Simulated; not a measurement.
# SiC (triplet): one geometry, many settings

Aim: run SiC (triplet) at one geometry under a spread of methods and options, and see what each costs and gives.

Computed with an electronic-structure code, Gaussian basis. Level: the settings change from run to run.

20 further runs of the same task are left out: 9 that didn't finish, 11 set aside as unsound or not needed.

### Step 1. What is computed

The geometry is a PBE0/def2-TZVP stationary point (not a proven minimum).

2 atoms, charge 0, spin multiplicity 3.

Atoms are counted from 1 here; the program's logs count them from 0.

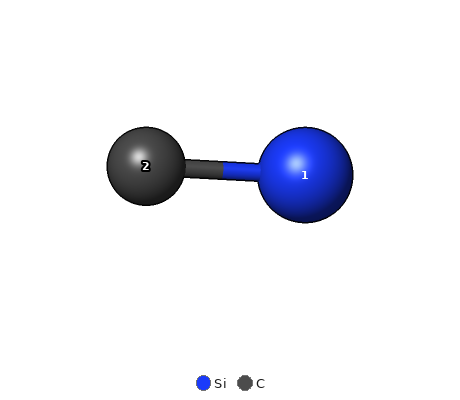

The structure; silicon blue, carbon dark grey; atoms are numbered from 1 in the order of the file.

### Step 2. CASSCF(2,5)/6-31G

The input, in.yaml:

```yaml
crystal:
  periodic: [false, false, false]
  atoms:
    - {symbol: Si, position_ang: [0.000000, 0.000000, 0.000000]}
    - {symbol: C, position_ang: [0.000000, 0.000000, 1.709998]}
basis:
  gaussian: {orbitals: 6-31G, point_charges: [{charge: 0.50, position_ang: [3.791, -0.439, 0.528]}]}
magnetization: {spin_polarized: false, initial_magnetization: 2}
hamiltonian: {pseudopotentials: {relativity: none}}
correlation: {active_space: {window: {electrons: 2, orbitals: 5}, states: [{multiplicity: 3, weights: [1, 1]}], root: 0}}
```

The run is started by

```sh
dft run in.yaml --threads 1 --pin off --events-out ev --progress --plain --max-ram 2393MiB
```

Output:

```text
Functional definition: HF
  name "HF"
  cite "Fock, Z. Phys. 61, 126 (1930) doi:10.1007/BF01340294"
  parent pbe
  exchange = exact_x
  correlation = 0
455 factors; integrals over basis functions are off by at most 7.5e-8 eV
mean field evaluation 1: about -8884.5663 eV, gradient 9.6e0 eV
mean field evaluation 2: about -8884.6236 eV, gradient 9.7e0 eV
mean field evaluation 4: about -8885.5154 eV, gradient 2.4e0 eV
mean field evaluation 8: about -8885.8605 eV, gradient 6.5e-1 eV
mean field evaluation 16: about -8885.8758 eV, gradient 1.5e-6 eV
mean field evaluation 32: about -8885.8700 eV, gradient 3.1e-1 eV
mean field evaluation 64: about -8882.1801 eV, gradient 6.3e0 eV
mean field evaluation 96: about -8885.1784 eV, gradient 9.3e-1 eV
mean field evaluation 128: about -8885.8758 eV, gradient 1.3e-3 eV
mean field -8885.87583843 eV, -326.5499139992 hartree, gradient 3.4e-6 eV, S^2 2.000000; 12 other end points of the search recorded, 0 dependent functions left out
reference -8885.87583843 eV, -326.5499139992 hartree; 11, 9 occupied and 11, 13 virtual orbitals, 455 factors
state -8885.66941404 eV, -326.5423280428 hartree
state -8882.01837637 eV, -326.4081548832 hartree
Total energy: -8885.66941404 eV, -326.5423280428 hartree
```

Wall time 1.1 s (1 thread of Intel Xeon Platinum 8259CL at 2.50GHz, shared host).

From the report: 25 determinants; active occupations (of the averaged states) 0.98, 0.51, 0.49, 0.02, 0.00.

### Step 3. CASSCF(12,7)/6-31G

The input, in.yaml:

```yaml
crystal:
  periodic: [false, false, false]
  atoms:
    - {symbol: Si, position_ang: [0.000000, 0.000000, 0.000000]}
    - {symbol: C, position_ang: [0.000000, 0.000000, 1.709998]}
basis:
  gaussian: {orbitals: 6-31G}
magnetization: {spin_polarized: false, initial_magnetization: 2}
correlation: {active_space: {window: {electrons: 12, orbitals: 7}, states: [{multiplicity: 3, weights: [0.5, 1, 1, 0.5]}], root: 3}}
```

Same command.

Output:

```text
Functional definition: HF
  name "HF"
  cite "Fock, Z. Phys. 61, 126 (1930) doi:10.1007/BF01340294"
  parent pbe
  exchange = exact_x
  correlation = 0
455 factors; integrals over basis functions are off by at most 7.5e-8 eV
mean field evaluation 1: about -8884.4404 eV, gradient 1.0e1 eV
mean field evaluation 2: about -8884.4965 eV, gradient 1.0e1 eV
mean field evaluation 4: about -8885.4322 eV, gradient 2.4e0 eV
mean field evaluation 8: about -8885.7790 eV, gradient 6.7e-1 eV
mean field evaluation 16: about -8885.7953 eV, gradient 8.3e-7 eV
mean field evaluation 32: about -8885.7953 eV, gradient 1.9e-5 eV
mean field evaluation 64: about -8885.7953 eV, gradient 1.7e-6 eV
mean field evaluation 96: about -8885.3659 eV, gradient 6.4e0 eV
mean field evaluation 128: about -8882.2249 eV, gradient 1.7e0 eV
mean field -8885.79529733 eV, -326.5469541683 hartree, gradient 2.8e-6 eV, S^2 2.000000; 12 other end points of the search recorded, 0 dependent functions left out
reference -8885.79529733 eV, -326.5469541683 hartree; 11, 9 occupied and 11, 13 virtual orbitals, 455 factors
state -8885.48579627 eV, -326.5355802144 hartree
state -8885.48560033 eV, -326.5355730138 hartree
state -8885.17699910 eV, -326.5242321277 hartree
state -8881.61173114 eV, -326.3932109466 hartree
an earlier search ended where averaged states of different weights were degenerate, so these states were given the mean of their weights and the orbitals were optimised with it; in the result, neighbours among these states lie up to 2.0e-4 eV apart
Total energy: -8881.61173114 eV, -326.3932109466 hartree
```

Run time: 2.2 s. Hardware: 1 thread of Intel Xeon Platinum 8259CL at 2.50GHz, shared host.

From the report: 49 determinants; active occupations (of the averaged states) 2.00, 2.00, 2.00, 1.83, 1.42, 1.42, 1.33.

### Step 4. HF/6-31G

The input, in.yaml:

```yaml
crystal:
  periodic: [false, false, false]
  atoms:
    - {symbol: Si, position_ang: [0.000000, 0.000000, 0.000000]}
    - {symbol: C, position_ang: [0.000000, 0.000000, 1.709998]}
basis:
  gaussian: {orbitals: 6-31G, point_charges: [{charge: -0.50, position_ang: [3.368, -0.187, 0.057]}]}
magnetization: {spin_polarized: true, initial_magnetization: 2}
hamiltonian: {xc: hf}
output: {orbitals: {seedname: orbitals}}
```

The command is unchanged.

Output:

```text
Functional definition: HF
  name "HF"
  cite "Fock, Z. Phys. 61, 126 (1930) doi:10.1007/BF01340294"
  parent pbe
  exchange = exact_x
  correlation = 0
267 factors; integrals over basis functions are off by at most 9.4e-5 eV
mean field evaluation 1: about -8884.6773 eV, gradient 1.0e1 eV
mean field evaluation 2: about -8884.6805 eV, gradient 1.0e1 eV
mean field evaluation 4: about -8885.8448 eV, gradient 2.5e0 eV
mean field evaluation 8: about -8886.7220 eV, gradient 2.6e-1 eV
mean field evaluation 16: about -8886.7248 eV, gradient 9.4e-6 eV
mean field evaluation 32: about -8886.3717 eV, gradient 1.9e0 eV
mean field evaluation 64: about -8885.2818 eV, gradient 5.2e0 eV
mean field evaluation 96: about -8886.0976 eV, gradient 1.2e0 eV
mean field evaluation 128: about -8886.5015 eV, gradient 1.0e-1 eV
mean field evaluation 160: about -8886.4952 eV, gradient 4.1e-1 eV
mean field evaluation 192: about -8886.7248 eV, gradient 8.5e-6 eV
mean field -8886.72482535 eV, -326.5811136933 hartree, gradient 9.4e-6 eV, S^2 2.545816; 8 other end points of the search recorded, 0 dependent functions left out
reference -8886.72482535 eV, -326.5811136933 hartree; 11, 9 occupied and 11, 13 virtual orbitals, 267 factors
Total energy: -8886.72482535 eV, -326.5811136933 hartree
```

It took 0.63 s on 1 thread of Intel Xeon Platinum 8259CL at 2.50GHz, shared host.

From the report: ⟨S²⟩ of the determinant 2.546 (pure triplet: 2.00). The determinant is far from a pure spin state, so its energy mixes those of several spin states (harmless only where they are near-degenerate, as at dissociation).

### Step 5. CCSD/6-31G

The input, in.yaml:

```yaml
crystal:
  periodic: [false, false, false]
  atoms:
    - {symbol: Si, position_ang: [0.000000, 0.000000, 0.000000]}
    - {symbol: C, position_ang: [0.000000, 0.000000, 1.709998]}
basis:
  gaussian: {orbitals: 6-31G}
magnetization: {spin_polarized: false, initial_magnetization: 2}
hamiltonian: {xc: {name: PBE0}}
correlation: {method: ccsd, electrons: all}
```

Launched as before.

Output:

```text
Functional definition: PBE0
  name "PBE0"
  cite "Adamo & Barone, J. Chem. Phys. 110, 6158 (1999) doi:10.1063/1.478522"
  cite "Perdew, Burke & Ernzerhof, Phys. Rev. Lett. 77, 3865 (1996) doi:10.1103/PhysRevLett.77.3865"
  parent pbe
  parameter a = 0.25
  parameter kappa = 0.804
  parameter beta = 0.06672455060314922
  exchange = (1 - a)*pbe_x(kappa = kappa, mu = beta*pi^2/3) + a*exact_x
  correlation = pbe_c(beta = beta)
267 factors; integrals over basis functions are off by at most 9.4e-5 eV
mean field evaluation 1: about -8898.5057 eV, gradient 2.9e1 eV
mean field evaluation 2: about -8898.5063 eV, gradient 2.9e1 eV
mean field evaluation 4: about -8901.5650 eV, gradient 1.1e1 eV
mean field evaluation 8: about -8902.2049 eV, gradient 1.1e-1 eV
mean field evaluation 16: about -8902.2052 eV, gradient 7.2e-6 eV
mean field evaluation 32: about -8902.2031 eV, gradient 2.8e-1 eV
mean field -8902.20517386 eV, -327.1500060078 hartree, gradient 7.3e-7 eV, S^2 2.000000; 3 other end points of the search recorded, 0 dependent functions left out
unrestricted determinant -8886.49791435 eV, -326.5727748677 hartree, S^2 2.5471
reference -8885.42800308 eV, -326.5334563538 hartree; 11, 9 occupied and 11, 13 virtual orbitals, 267 factors
second order -3.66574453 eV of doubles, -0.24049584 eV of singles
cycle   1  -3.72083606 eV  change    1.9e-1 eV  update   9.7e-2
cycle   2  -3.95796329 eV  change   -2.4e-1 eV  update   3.9e-2
cycle   3  -4.04940840 eV  change   -9.1e-2 eV  update   2.4e-2
cycle   4  -4.07018238 eV  change   -2.1e-2 eV  update   1.0e-2
cycle   5  -4.07283159 eV  change   -2.6e-3 eV  update   4.5e-3
cycle   6  -4.07330606 eV  change   -4.7e-4 eV  update   2.2e-3
cycle   7  -4.07412255 eV  change   -8.2e-4 eV  update   1.3e-3
cycle   8  -4.07493602 eV  change   -8.1e-4 eV  update   7.1e-4
cycle   9  -4.07506726 eV  change   -1.3e-4 eV  update   3.4e-4
cycle  10  -4.07521859 eV  change   -1.5e-4 eV  update   1.3e-4
cycle  11  -4.07522584 eV  change   -7.2e-6 eV  update   7.0e-5
cycle  12  -4.07523850 eV  change   -1.3e-5 eV  update   3.6e-5
cycle  13  -4.07521257 eV  change    2.6e-5 eV  update   1.9e-5
cycle  14  -4.07521229 eV  change    2.8e-7 eV  update   7.1e-6
WARN: the results are in doubt because among natural orbitals full CI differs from the method by -0.143 eV
Total energy: -8889.50321537 eV, -326.6832176431 hartree
In doubt: among natural orbitals full CI differs from the method by -0.143 eV
```

Run time: 1.4 s. Hardware: 1 thread of Intel Xeon Platinum 8259CL at 2.50GHz, shared host.

From the report: correlation -4.0752 eV; T1 0.021; largest double amplitude 0.16. The orbitals are Kohn-Sham ones, so correlation energy and T1 don't compare with those on Hartree-Fock orbitals. Mind the lines of doubt at the end of the log.

### Step 6. MRCISD+Q(10,7)/6-31G

in.yaml, as its differences from that of step 5:

```diff
@@ -8,3 +8,4 @@
 magnetization: {spin_polarized: false, initial_magnetization: 2}
-hamiltonian: {xc: {name: PBE0}}
-correlation: {method: ccsd, electrons: all}
+hamiltonian: {pseudopotentials: {relativity: scalar}}
+correlation: {method: fic_mrcisd_q, electrons: all, active_space: {window: {electrons: 10, orbitals: 7}, states: [{multiplicity: 3, weights: [0.5, 0.5, 0.5, 0.5]}, {multiplicity: 5, weights: [1]}], root: 0}}
+scf: {lower_state_search: full}
```

Same command.

Output:

```text
Functional definition: HF
  name "HF"
  cite "Fock, Z. Phys. 61, 126 (1930) doi:10.1007/BF01340294"
  parent pbe
  exchange = exact_x
  correlation = 0
455 factors; integrals over basis functions are off by at most 7.5e-8 eV
mean field evaluation 1: about -8899.6745 eV, gradient 1.0e1 eV
mean field evaluation 2: about -8899.7302 eV, gradient 1.0e1 eV
mean field evaluation 4: about -8900.6610 eV, gradient 2.4e0 eV
mean field evaluation 8: about -8901.0047 eV, gradient 6.7e-1 eV
mean field evaluation 16: about -8901.0209 eV, gradient 8.1e-7 eV
mean field evaluation 32: about -8901.0209 eV, gradient 1.6e-6 eV
mean field evaluation 64: about -8901.0209 eV, gradient 1.7e-6 eV
mean field evaluation 96: about -8900.9961 eV, gradient 1.0e0 eV
mean field evaluation 128: about -8897.4193 eV, gradient 1.7e0 eV
mean field evaluation 160: about -8900.3778 eV, gradient 8.4e-1 eV
mean field evaluation 192: about -8900.4573 eV, gradient 4.7e-1 eV
mean field evaluation 224: about -8900.4578 eV, gradient 9.7e-1 eV
mean field -8901.02092778 eV, -327.1064857672 hartree, gradient 2.8e-6 eV, S^2 2.000000; 17 other end points of the search recorded, 0 dependent functions left out
reference -8901.02092778 eV, -327.1064857672 hartree; 11, 9 occupied and 11, 13 virtual orbitals, 455 factors
state -8902.09997401 eV, -327.1461399847 hartree
state -8901.36572987 eV, -327.1191570104 hartree
state -8900.70637476 eV, -327.0949261569 hartree
state -8898.70538805 eV, -327.0213912518 hartree
contracted CI cycle   1: correlation 0.00000000 eV, 0.0000000000 hartree, residual 1.20e1 eV
contracted CI cycle   2: correlation -2.41305569 eV, -0.0886781611 hartree, residual 2.87e0 eV
contracted CI cycle   3: correlation -2.59301894 eV, -0.0952916885 hartree, residual 8.14e-1 eV
contracted CI cycle   4: correlation -2.60859057 eV, -0.0958639353 hartree, residual 2.91e-1 eV
contracted CI cycle   5: correlation -2.61046023 eV, -0.0959326439 hartree, residual 1.04e-1 eV
contracted CI cycle   6: correlation -2.61072655 eV, -0.0959424310 hartree, residual 3.71e-2 eV
contracted CI cycle   7: correlation -2.61075827 eV, -0.0959435967 hartree, residual 1.21e-2 eV
contracted CI cycle   8: correlation -2.61076143 eV, -0.0959437128 hartree, residual 3.92e-3 eV
contracted CI cycle   9: correlation -2.61076173 eV, -0.0959437239 hartree, residual 1.21e-3 eV
state -8902.09997401 eV, -327.1461399847 hartree; corrected -8904.91574013 eV, -327.2496174812 hartree
contracted CI cycle   1: correlation 0.00000000 eV, 0.0000000000 hartree, residual 1.29e1 eV
contracted CI cycle   2: correlation -2.85588128 eV, -0.1049517013 hartree, residual 3.13e0 eV
contracted CI cycle   3: correlation -3.14054091 eV, -0.1154127497 hartree, residual 1.12e0 eV
contracted CI cycle   4: correlation -3.17531377 eV, -0.1166906287 hartree, residual 5.36e-1 eV
contracted CI cycle   5: correlation -3.18267024 eV, -0.1169609741 hartree, residual 2.13e-1 eV
contracted CI cycle   6: correlation -3.18380955 eV, -0.1170028427 hartree, residual 7.25e-2 eV
contracted CI cycle   7: correlation -3.18392050 eV, -0.1170069202 hartree, residual 2.13e-2 eV
contracted CI cycle   8: correlation -3.18393055 eV, -0.1170072897 hartree, residual 5.96e-3 eV
contracted CI cycle   9: correlation -3.18393126 eV, -0.1170073156 hartree, residual 1.66e-3 eV
contracted CI cycle  10: correlation -3.18393131 eV, -0.1170073173 hartree, residual 4.90e-4 eV
state -8901.36572987 eV, -327.1191570104 hartree; corrected -8904.94350685 eV, -327.2506378894 hartree
contracted CI cycle   1: correlation 0.00000000 eV, 0.0000000000 hartree, residual 1.23e1 eV
contracted CI cycle   2: correlation -2.51919463 eV, -0.0925786950 hartree, residual 2.97e0 eV
contracted CI cycle   3: correlation -2.73856759 eV, -0.1006405026 hartree, residual 7.98e-1 eV
contracted CI cycle   4: correlation -2.75305604 eV, -0.1011729433 hartree, residual 2.36e-1 eV
contracted CI cycle   5: correlation -2.75417232 eV, -0.1012139659 hartree, residual 7.96e-2 eV
contracted CI cycle   6: correlation -2.75429545 eV, -0.1012184909 hartree, residual 2.92e-2 eV
contracted CI cycle   7: correlation -2.75431314 eV, -0.1012191411 hartree, residual 1.17e-2 eV
contracted CI cycle   8: correlation -2.75431603 eV, -0.1012192471 hartree, residual 4.57e-3 eV
contracted CI cycle   9: correlation -2.75431639 eV, -0.1012192604 hartree, residual 1.45e-3 eV
state -8900.70637476 eV, -327.0949261569 hartree; corrected -8903.68914347 eV, -327.2045408851 hartree
contracted CI cycle   1: correlation 0.00000000 eV, 0.0000000000 hartree, residual 1.28e1 eV
contracted CI cycle   2: correlation -3.14567512 eV, -0.1156014285 hartree, residual 3.42e0 eV
contracted CI cycle   3: correlation -3.54980468 eV, -0.1304529160 hartree, residual 1.55e0 eV
contracted CI cycle   4: correlation -3.63429069 eV, -0.1335577193 hartree, residual 8.75e-1 eV
contracted CI cycle   5: correlation -3.65420095 eV, -0.1342894079 hartree, residual 3.34e-1 eV
contracted CI cycle   6: correlation -3.65714812 eV, -0.1343977145 hartree, residual 1.09e-1 eV
contracted CI cycle   7: correlation -3.65743864 eV, -0.1344083910 hartree, residual 3.87e-2 eV
contracted CI cycle   8: correlation -3.65747459 eV, -0.1344097122 hartree, residual 1.42e-2 eV
contracted CI cycle   9: correlation -3.65747947 eV, -0.1344098915 hartree, residual 5.57e-3 eV
contracted CI cycle  10: correlation -3.65748021 eV, -0.1344099186 hartree, residual 2.13e-3 eV
contracted CI cycle  11: correlation -3.65748032 eV, -0.1344099225 hartree, residual 7.30e-4 eV
contracted CI cycle  12: correlation -3.65748033 eV, -0.1344099229 hartree, residual 2.34e-4 eV
state -8898.70538805 eV, -327.0213912518 hartree; corrected -8903.28829192 eV, -327.1898098624 hartree
state -8899.83425954 eV, -327.0628765138 hartree
contracted CI cycle   1: correlation 0.00000000 eV, 0.0000000000 hartree, residual 1.14e1 eV
contracted CI cycle   2: correlation -2.25909123 eV, -0.0830200715 hartree, residual 2.74e0 eV
contracted CI cycle   3: correlation -2.41885435 eV, -0.0888912578 hartree, residual 7.58e-1 eV
contracted CI cycle   4: correlation -2.43292683 eV, -0.0894084118 hartree, residual 2.60e-1 eV
contracted CI cycle   5: correlation -2.43481830 eV, -0.0894779223 hartree, residual 9.31e-2 eV
contracted CI cycle   6: correlation -2.43502536 eV, -0.0894855316 hartree, residual 3.23e-2 eV
contracted CI cycle   7: correlation -2.43504390 eV, -0.0894862130 hartree, residual 1.14e-2 eV
contracted CI cycle   8: correlation -2.43504563 eV, -0.0894862765 hartree, residual 4.19e-3 eV
contracted CI cycle   9: correlation -2.43504581 eV, -0.0894862831 hartree, residual 1.11e-3 eV
state -8899.83425954 eV, -327.0628765138 hartree; corrected -8902.47452608 eV, -327.1599045195 hartree
WARN: 1 active orbitals are nearly empty or full. The corrections depend on them more than the energy does, and are more stable in an active space without them
Total energy: -8904.91574013 eV, -327.2496174812 hartree
Relativity: scalar
```

It took 8 s on 1 thread of Intel Xeon Platinum 8259CL at 2.50GHz, shared host.

From the report: 216 determinants; active occupations (of the averaged states) 2.00, 2.00, 1.86, 1.33, 1.23, 1.13, 0.46. The report marks this result as in doubt.

### Step 7. MRCISD+Q(relaxed)(2,8)/6-31G

The input, in.yaml:

```yaml
crystal:
  periodic: [false, false, false]
  atoms:
    - {symbol: Si, position_ang: [0.000000, 0.000000, 0.000000]}
    - {symbol: C, position_ang: [0.000000, 0.000000, 1.709998]}
basis:
  gaussian: {orbitals: 6-31G}
magnetization: {spin_polarized: false, initial_magnetization: 2}
correlation: {method: fic_mrcisd_q_relaxed, electrons: all, active_space: {window: {electrons: 2, orbitals: 8}}}
accuracy: high
scf: {lower_state_search: off}
```

The command is unchanged.

Output:

```text
Functional definition: HF
  name "HF"
  cite "Fock, Z. Phys. 61, 126 (1930) doi:10.1007/BF01340294"
  parent pbe
  exchange = exact_x
  correlation = 0
these checks for a lower state are left out or cut short: stability, starts, cluster_reference, orbital_swaps, neighbouring_geometries, increment
466 factors; integrals over basis functions are off by at most 3.1e-9 eV
mean field evaluation 1: about -8884.4351 eV, gradient 1.0e1 eV
mean field evaluation 2: about -8884.4955 eV, gradient 1.0e1 eV
mean field evaluation 4: about -8885.4324 eV, gradient 2.4e0 eV
mean field evaluation 8: about -8885.7790 eV, gradient 6.7e-1 eV
mean field evaluation 16: about -8885.7953 eV, gradient 3.0e-8 eV
mean field -8885.79529734 eV, -326.5469541689 hartree, gradient 9.2e-8 eV, S^2 2.000000; 0 other end points of the search recorded, 0 dependent functions left out
reference -8885.79529734 eV, -326.5469541689 hartree; 11, 9 occupied and 11, 13 virtual orbitals, 466 factors
state -8885.94031078 eV, -326.5522833146 hartree
contracted CI cycle   1: correlation 0.00000000 eV, 0.0000000000 hartree, residual 1.28e1 eV
contracted CI cycle   2: correlation -2.92770984 eV, -0.1075913522 hartree, residual 3.32e0 eV
contracted CI cycle   3: correlation -3.29052303 eV, -0.1209244911 hartree, residual 1.60e0 eV
contracted CI cycle   4: correlation -3.35959266 eV, -0.1234627530 hartree, residual 6.65e-1 eV
contracted CI cycle   5: correlation -3.37107344 eV, -0.1238846639 hartree, residual 2.83e-1 eV
contracted CI cycle   6: correlation -3.37316541 eV, -0.1239615422 hartree, residual 1.28e-1 eV
contracted CI cycle   7: correlation -3.37362368 eV, -0.1239783837 hartree, residual 5.71e-2 eV
contracted CI cycle   8: correlation -3.37372264 eV, -0.1239820201 hartree, residual 2.69e-2 eV
contracted CI cycle   9: correlation -3.37374313 eV, -0.1239827730 hartree, residual 1.27e-2 eV
contracted CI cycle  10: correlation -3.37374802 eV, -0.1239829531 hartree, residual 6.14e-3 eV
contracted CI cycle  11: correlation -3.37374903 eV, -0.1239829902 hartree, residual 2.54e-3 eV
contracted CI cycle  12: correlation -3.37374920 eV, -0.1239829962 hartree, residual 1.08e-3 eV
contracted CI cycle  13: correlation -3.37374923 eV, -0.1239829973 hartree, residual 4.68e-4 eV
contracted CI cycle  14: correlation -3.37374923 eV, -0.1239829975 hartree, residual 2.28e-4 eV
contracted CI cycle  15: correlation -3.37374923 eV, -0.1239829975 hartree, residual 1.02e-4 eV
contracted CI cycle  16: correlation -3.37374923 eV, -0.1239829976 hartree, residual 4.88e-5 eV
contracted CI cycle  17: correlation -3.37374923 eV, -0.1239829976 hartree, residual 2.56e-5 eV
contracted CI cycle  18: correlation -3.37374923 eV, -0.1239829976 hartree, residual 1.21e-5 eV
contracted CI cycle  19: correlation -3.37374923 eV, -0.1239829976 hartree, residual 5.01e-6 eV
contracted CI cycle  20: correlation -3.37374923 eV, -0.1239829976 hartree, residual 2.11e-6 eV
state -8885.94031078 eV, -326.5522833146 hartree; corrected -8889.78276035 eV, -326.6934907316 hartree
WARN: 2 active orbitals are nearly empty or full. The corrections depend on them more than the energy does, and are more stable in an active space without them
Total energy: -8889.78276035 eV, -326.6934907316 hartree
Checks for a lower state left out: stability, starts, cluster_reference, orbital_swaps, neighbouring_geometries, increment
```

Wall time 4.4 s (1 thread of Intel Xeon Platinum 8259CL at 2.50GHz, shared host).

From the report: 24 determinants; active occupations 1.00, 1.00, 0.00, 0.00, 0.00, 0.00, 0.00, 0.00. The report marks this result as in doubt.

[end of part 1 of 2]
